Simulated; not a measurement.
**C3H6BIn: one molecule under many settings**

How do the results and run time of C3H6BIn respond when the settings are drawn wide?

The runs use an electronic-structure code, Gaussian basis; the settings change from run to run.

## 1. The relaxed structure

An earlier PBE0-D4 in a triple-zeta def2 set relaxation fixed the geometry. In takes a core potential in def2 sets; no spin-orbit term is included.

SMILES `[InH2][BH]C1=CC1`, 11 atoms, charge 0, spin multiplicity 1.

Atoms are counted from 1 here; the program's logs count them from 0.

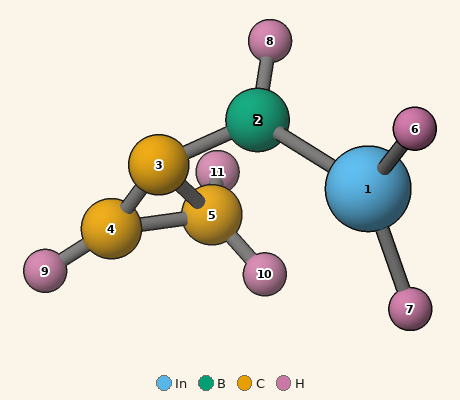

The structure; indium blue, boron teal, carbon amber, hydrogen pink; atoms are numbered from 1 in the order of the file.

## 2. revPBE/x2c-TZVPPall

This run has atoms shaken by 0.08 Å, D3(BJ) with three-body dispersion, high accuracy.

in.yaml reads:

```yaml
crystal:
  periodic: [false, false, false]
  atoms:
    - {symbol: In, position_ang: [-1.988774, -0.219415, -0.927513]}
    - {symbol: B, position_ang: [-0.471800, -0.813241, 0.398516]}
    - {symbol: C, position_ang: [0.276940, 0.276403, 1.091435]}
    - {symbol: C, position_ang: [1.367972, 0.913770, 0.984723]}
    - {symbol: C, position_ang: [1.424429, -0.064251, -0.109183]}
    - {symbol: H, position_ang: [-3.641999, -0.473349, -0.616892]}
    - {symbol: H, position_ang: [-1.838866, 0.841061, -2.290780]}
    - {symbol: H, position_ang: [-0.299537, -1.946590, 0.844396]}
    - {symbol: H, position_ang: [2.067619, 1.813392, 1.391046]}
    - {symbol: H, position_ang: [1.097480, 0.347929, -1.026551]}
    - {symbol: H, position_ang: [1.952914, -0.898813, -0.112065]}
basis:
  gaussian: {orbitals: x2c-TZVPPall}
hamiltonian: {xc: {name: revPBE}, dispersion: d3bjatm}
accuracy: high
```

Started as:

```
$ dft run in.yaml --threads 4 --pin off --events-out ev --progress --plain --max-ram 10444MiB
```

What it wrote:

```text
Functional definition: revPBE
  name "revPBE"
  cite "Zhang & Yang, Phys. Rev. Lett. 80, 890 (1998) doi:10.1103/PhysRevLett.80.890"
  cite "Perdew, Burke & Ernzerhof, Phys. Rev. Lett. 77, 3865 (1996) doi:10.1103/PhysRevLett.77.3865"
  parameter kappa = 1.245
  parameter beta = 0.06672455060314922
  exchange = pbe_x(kappa = kappa, mu = beta*pi^2/3)
  correlation = pbe_c(beta = beta)
4754 factors; integrals over basis functions are off by at most 2.6e-8 eV
mean field evaluation 1: about -163897.4770 eV, gradient 6.8e1 eV
mean field evaluation 2: about -163829.2033 eV, gradient 1.5e2 eV
mean field evaluation 4: about -163908.8277 eV, gradient 1.5e1 eV
mean field evaluation 8: about -163909.4410 eV, gradient 2.4e-1 eV
mean field evaluation 16: about -163909.4323 eV, gradient 4.8e-4 eV
mean field -163909.43230830 eV, -6023.5605355266 hartree, gradient 5.9e-8 eV, S^2 0.000000; 0 other end points of the search recorded, 0 dependent functions left out
reference -163909.43231392 eV, -6023.5605357328 hartree; 39, 39 occupied and 229, 229 virtual orbitals, 4754 factors
Total energy: -163910.03138892 eV, -6023.5825513330 hartree
Relativity: scalar
```

It took 18 s on 4 threads of Arm Neoverse V2, shared host; peak memory 1.9 GiB.

## 3. r2SCAN/x2c-TZVPPall

Set apart from the defaults: D3(BJ) with three-body dispersion.

in.yaml reads:

```yaml
crystal:
  periodic: [false, false, false]
  atoms:
    - {symbol: In, position_ang: [-2.061621, -0.102813, -0.881988]}
    - {symbol: B, position_ang: [-0.390776, -0.783232, 0.472415]}
    - {symbol: C, position_ang: [0.338311, 0.267540, 1.195850]}
    - {symbol: C, position_ang: [1.419935, 0.951897, 1.052945]}
    - {symbol: C, position_ang: [1.323803, -0.025994, -0.073986]}
    - {symbol: H, position_ang: [-3.732047, -0.462531, -0.588341]}
    - {symbol: H, position_ang: [-1.742804, 0.867926, -2.292146]}
    - {symbol: H, position_ang: [-0.250067, -1.924724, 0.799731]}
    - {symbol: H, position_ang: [2.046429, 1.741599, 1.419204]}
    - {symbol: H, position_ang: [1.078172, 0.369817, -1.056968]}
    - {symbol: H, position_ang: [1.970656, -0.899486, -0.046708]}
basis:
  gaussian: {orbitals: x2c-TZVPPall}
hamiltonian: {xc: {name: r2SCAN}, dispersion: d3bjatm}
```

Same command.

What it wrote:

```text
Functional definition: r2SCAN
  name "r2SCAN"
  cite "Furness, Kaplan, Ning, Perdew & Sun, J. Phys. Chem. Lett. 11, 8208 (2020) doi:10.1021/acs.jpclett.0c02405"
  cite "Furness, Kaplan, Ning, Perdew & Sun, J. Phys. Chem. Lett. 11, 9248 (2020) doi:10.1021/acs.jpclett.0c03077"
  parent r2scan
  parameter k0 = 0.174
  parameter k1 = 0.065
  parameter a1 = 4.9479
  exchange = r2scan_x(k0 = k0, k1 = k1, a1 = a1)
  correlation = r2scan_c
1617 factors; their error is unknown
mean field evaluation 1: about -163903.7817 eV, gradient 6.3e1 eV
mean field evaluation 2: about -163846.9653 eV, gradient 1.3e2 eV
mean field evaluation 4: about -163913.4109 eV, gradient 1.4e1 eV
mean field evaluation 8: about -163913.9547 eV, gradient 1.6e-1 eV
mean field evaluation 16: about -163913.9357 eV, gradient 2.4e-3 eV
mean field -163913.93566453 eV, -6023.7260308153 hartree, gradient 8.8e-6 eV, S^2 0.000000; 0 other end points of the search recorded, 0 dependent functions left out
reference -163913.93568038 eV, -6023.7260313979 hartree; 39, 39 occupied and 229, 229 virtual orbitals, 1617 factors
Total energy: -163914.00372391 eV, -6023.7285319514 hartree
Relativity: scalar
```

Wall time 6.5 s (4 threads of Arm Neoverse V2, shared host).

## 4. SVWN5/x2c-TZVPPall

This run has charge -1, multiplicity 2, atoms shaken by 0.03 Å, high accuracy.

in.yaml reads:

```yaml
crystal:
  periodic: [false, false, false]
  atoms:
    - {symbol: In, position_ang: [-2.025895, -0.121668, -0.862673]}
    - {symbol: B, position_ang: [-0.424953, -0.805817, 0.417694]}
    - {symbol: C, position_ang: [0.381953, 0.256311, 1.245229]}
    - {symbol: C, position_ang: [1.358330, 0.958405, 1.001078]}
    - {symbol: C, position_ang: [1.325350, -0.002080, -0.083788]}
    - {symbol: H, position_ang: [-3.746999, -0.500545, -0.566257]}
    - {symbol: H, position_ang: [-1.795178, 0.853272, -2.287646]}
    - {symbol: H, position_ang: [-0.244683, -1.967862, 0.753760]}
    - {symbol: H, position_ang: [1.995231, 1.717703, 1.405191]}
    - {symbol: H, position_ang: [1.109996, 0.372036, -1.013689]}
    - {symbol: H, position_ang: [1.947485, -0.863132, -0.070015]}
basis:
  gaussian: {orbitals: x2c-TZVPPall}
total_charge: -1
magnetization: {spin_polarized: true, initial_magnetization: 1}
hamiltonian: {xc: {name: SVWN5}}
accuracy: high
output: {forces: true}
```

Launched as before.

What it wrote:

```text
Functional definition: SVWN5
  name "SVWN5"
  cite "Dirac, Proc. Camb. Phil. Soc. 26, 376 (1930) doi:10.1017/S0305004100016108"
  cite "Slater, Phys. Rev. 81, 385 (1951) doi:10.1103/PhysRev.81.385"
  cite "Vosko, Wilk & Nusair, Can. J. Phys. 58, 1200 (1980) doi:10.1139/p80-159"
  exchange = slater_x
  correlation = vwn5_c
4738 factors; integrals over basis functions are off by at most 2.2e-8 eV
mean field evaluation 1: about -163710.4551 eV, gradient 4.1e1 eV
mean field evaluation 2: about -163671.3612 eV, gradient 8.7e1 eV
mean field evaluation 4: about -163718.3654 eV, gradient 1.4e1 eV
mean field evaluation 8: about -163719.6546 eV, gradient 4.2e-1 eV
mean field evaluation 16: about -163719.6505 eV, gradient 6.8e-4 eV
mean field evaluation 32: about -163716.7571 eV, gradient 8.3e0 eV
mean field -163719.65049842 eV, -6016.5861826522 hartree, gradient 1.0e-7 eV, S^2 0.751305; 3 other end points of the search recorded, 0 dependent functions left out
the calculation of the forces begins
reference -163719.65050254 eV, -6016.5861828034 hartree; 40, 39 occupied and 228, 229 virtual orbitals, 4738 factors
Total energy: -163719.65050254 eV, -6016.5861828034 hartree
Relativity: scalar
Atom 0 at    -2.025895    -0.121668    -0.862673 Å, force    -0.758225    -0.133703    -0.376558 eV/Å
Atom 1 at    -0.424953    -0.805817     0.417694 Å, force     1.245553     0.719272     1.232775 eV/Å
Atom 2 at     0.381953     0.256311     1.245229 Å, force    -5.481206    -4.359852    -0.350229 eV/Å
Atom 3 at     1.358330     0.958405     1.001078 Å, force     4.896955     3.495038    -0.074695 eV/Å
Atom 4 at     1.325350    -0.002080    -0.083788 Å, force    -0.376927    -0.540913     1.793910 eV/Å
Atom 5 at    -3.746999    -0.500545    -0.566257 Å, force     0.379720     0.021707    -0.092407 eV/Å
Atom 6 at    -1.795178     0.853272    -2.287646 Å, force     0.027381     0.162032     0.043548 eV/Å
Atom 7 at    -0.244683    -1.967862     0.753760 Å, force    -0.114862     0.230935     0.076933 eV/Å
Atom 8 at     1.995231     1.717703     1.405191 Å, force     0.348787     0.412987     0.152716 eV/Å
Atom 9 at     1.109996     0.372036    -1.013689 Å, force    -1.021241     0.945791    -2.548672 eV/Å
Atom 10 at     1.947485    -0.863132    -0.070015 Å, force     0.854063    -0.953294     0.142677 eV/Å
Dipole moment:     0.837699     0.180714     0.204006 e Å
```

Run time: 24 s. Hardware: 4 threads of Arm Neoverse V2, shared host; peak memory 2.1 GiB.

Largest force 7.012 eV/Å, ⟨S²⟩ 0.751.

## 5. r2SCANh/STO-3G

This run has D3(BJ) with three-body dispersion, high accuracy.

in.yaml reads:

```yaml
crystal:
  periodic: [false, false, false]
  atoms:
    - {symbol: In, position_ang: [-2.061621, -0.102813, -0.881988]}
    - {symbol: B, position_ang: [-0.390776, -0.783232, 0.472415]}
    - {symbol: C, position_ang: [0.338311, 0.267540, 1.195850]}
    - {symbol: C, position_ang: [1.419935, 0.951897, 1.052945]}
    - {symbol: C, position_ang: [1.323803, -0.025994, -0.073986]}
    - {symbol: H, position_ang: [-3.732047, -0.462531, -0.588341]}
    - {symbol: H, position_ang: [-1.742804, 0.867926, -2.292146]}
    - {symbol: H, position_ang: [-0.250067, -1.924724, 0.799731]}
    - {symbol: H, position_ang: [2.046429, 1.741599, 1.419204]}
    - {symbol: H, position_ang: [1.078172, 0.369817, -1.056968]}
    - {symbol: H, position_ang: [1.970656, -0.899486, -0.046708]}
basis:
  gaussian: {orbitals: STO-3G}
hamiltonian: {xc: {name: r2SCANh}, dispersion: d3bjatm}
accuracy: high
```

Launched as before.

What it wrote:

```text
Functional definition: r2SCANh
  name "r2SCANh"
  cite "Bursch, Neugebauer, Ehlert & Grimme, J. Chem. Phys. 156, 134105 (2022) doi:10.1063/5.0086040"
  cite "Furness, Kaplan, Ning, Perdew & Sun, J. Phys. Chem. Lett. 11, 8208 (2020) doi:10.1021/acs.jpclett.0c02405"
  cite "Furness, Kaplan, Ning, Perdew & Sun, J. Phys. Chem. Lett. 11, 9248 (2020) doi:10.1021/acs.jpclett.0c03077"
  parent r2scan
  parameter a = 0.1
  parameter k0 = 0.174
  parameter k1 = 0.065
  parameter a1 = 4.9479
  exchange = (1 - a)*r2scan_x(k0 = k0, k1 = k1, a1 = a1) + a*exact_x
  correlation = r2scan_c
1102 factors; integrals over basis functions are off by at most 3.4e-8 eV
mean field evaluation 1: about -158530.1178 eV, gradient 1.7e1 eV
mean field evaluation 2: about -158530.5382 eV, gradient 1.4e1 eV
mean field evaluation 4: about -158531.2329 eV, gradient 1.3e0 eV
mean field evaluation 8: about -158531.1077 eV, gradient 6.0e-2 eV
mean field evaluation 16: about -158531.1077 eV, gradient 6.0e-7 eV
mean field -158531.10767113 eV, -5825.9107506699 hartree, gradient 9.4e-8 eV, S^2 0.000000; 0 other end points of the search recorded, 0 dependent functions left out
reference -158531.10767166 eV, -5825.9107506892 hartree; 39, 39 occupied and 14, 14 virtual orbitals, 1102 factors
Total energy: -158531.18088234 eV, -5825.9134411323 hartree
```

It took 3.4 s on 4 threads of Arm Neoverse V2, shared host.

## 6. wB97M-V/def2-mTZVPP

Options: charge +1, multiplicity 2, a grid of angular degree 23.

in.yaml, as its differences from that of step 5:

```diff
@@ -15,4 +15,6 @@
 basis:
-  gaussian: {orbitals: STO-3G}
-hamiltonian: {xc: {name: r2SCANh}, dispersion: d3bjatm}
-accuracy: high
+  gaussian: {orbitals: def2-mTZVPP, final_grid: {core_spheres: 8, valence_spheres: 7, degree: 23}}
+total_charge: 1
+magnetization: {spin_polarized: true, initial_magnetization: 1}
+hamiltonian: {xc: {name: wB97M-V}}
+output: {forces: true}
```

The command is unchanged.

What it wrote:

```text
Functional definition: wB97M-V
  name "wB97M-V"
  cite "Mardirossian & Head-Gordon, J. Chem. Phys. 144, 214110 (2016) doi:10.1063/1.4952647"
  cite "Becke, J. Chem. Phys. 107, 8554 (1997) doi:10.1063/1.475007"
  cite "Vydrov & Van Voorhis, J. Chem. Phys. 133, 244103 (2010) doi:10.1063/1.3521275"
  # Of w^i u^j: cxij and so on, Table III.
  parameter omega = 0.3/bohr
  parameter cx = 0.15
  parameter cx01 = 1.007
  parameter cx10 = 0.259
  parameter css00 = 0.443
  parameter css04 = -1.437
  parameter css10 = -4.535
  parameter css20 = -3.390
  parameter css43 = 4.278
  parameter cos00 = 1.000
  parameter cos10 = 1.358
  parameter cos20 = 2.924
  parameter cos21 = -8.812
  parameter cos60 = -1.390
  parameter cos61 = 9.142
  parameter b = 6.0
  parameter c = 0.01
  gx(w, u) = 1 - cx + cx01*u + cx10*w
  gss(w, u) = css00 + css04*u^4 + css10*w + css20*w^2 + css43*w^4*u^3
  gos(w, u) = cos00 + cos10*w + (cos20 + cos21*u)*w^2 + (cos60 + cos61*u)*w^6
  exchange = spin_sum(e_x_unif_sr(omega)*gx(b97_w, b97_u_x)) + cx*exact_x_sr(omega) + exact_x_lr(omega)
  correlation = spin_sum(e_c_pw_mod_same_spin*gss(b97_w, b97_u_same))
      + integral(e_c_pw_mod_opposite_spin*gos(b97_w_opposite, b97_u_opposite)) + vv10(b, c)
1424 factors; integrals over basis functions are off by at most 1.1e-3 eV
326 factors; integrals over basis functions are off by at most 7.1e-6 eV
mean field evaluation 1: about -9028.4788 eV, gradient 5.0e1 eV
mean field evaluation 2: about -8995.3865 eV, gradient 7.9e1 eV
mean field evaluation 4: about -9042.5669 eV, gradient 7.1e0 eV
mean field evaluation 8: about -9043.1267 eV, gradient 1.4e0 eV
mean field evaluation 16: about -9044.2562 eV, gradient 2.7e-2 eV
mean field -9044.25623984 eV, -332.3702863972 hartree, gradient 2.4e-5 eV, S^2 0.769434; 4 other end points of the search recorded, 0 dependent functions left out
the calculation of the forces begins
reference -9044.25631527 eV, -332.3702891692 hartree; 25, 24 occupied and 117, 118 virtual orbitals, 1424 factors
Total energy: -9044.25631527 eV, -332.3702891692 hartree
Atom 0 at    -2.061621    -0.102813    -0.881988 Å, force    -1.961345     0.573774    -1.193590 eV/Å
Atom 1 at    -0.390776    -0.783232     0.472415 Å, force     2.633279     0.399987     2.096423 eV/Å
Atom 2 at     0.338311     0.267540     1.195850 Å, force    -1.897454    -0.608787    -0.341941 eV/Å
Atom 3 at     1.419935     0.951897     1.052945 Å, force     0.264413     0.326045    -0.074991 eV/Å
Atom 4 at     1.323803    -0.025994    -0.073986 Å, force     0.108408    -0.491960    -0.891190 eV/Å
Atom 5 at    -3.732047    -0.462531    -0.588341 Å, force     0.472567    -0.205067     0.374720 eV/Å
Atom 6 at    -1.742804     0.867926    -2.292146 Å, force     0.598116    -0.183968     0.355584 eV/Å
Atom 7 at    -0.250067    -1.924724     0.799731 Å, force    -0.737746    -0.095859    -0.504998 eV/Å
Atom 8 at     2.046429     1.741599     1.419204 Å, force     0.138264    -0.010347     0.105024 eV/Å
Atom 9 at     1.078172     0.369817    -1.056968 Å, force     0.244110     0.146260     0.047412 eV/Å
Atom 10 at     1.970656    -0.899486    -0.046708 Å, force     0.137387     0.149923     0.027546 eV/Å
Dipole moment:     0.921147     0.117134     0.286307 e Å
```

Wall time 11 s (4 threads of Arm Neoverse V2, shared host).

Largest force 3.390 eV/Å, ⟨S²⟩ 0.769.

(Part 1 of 2 ends here.)
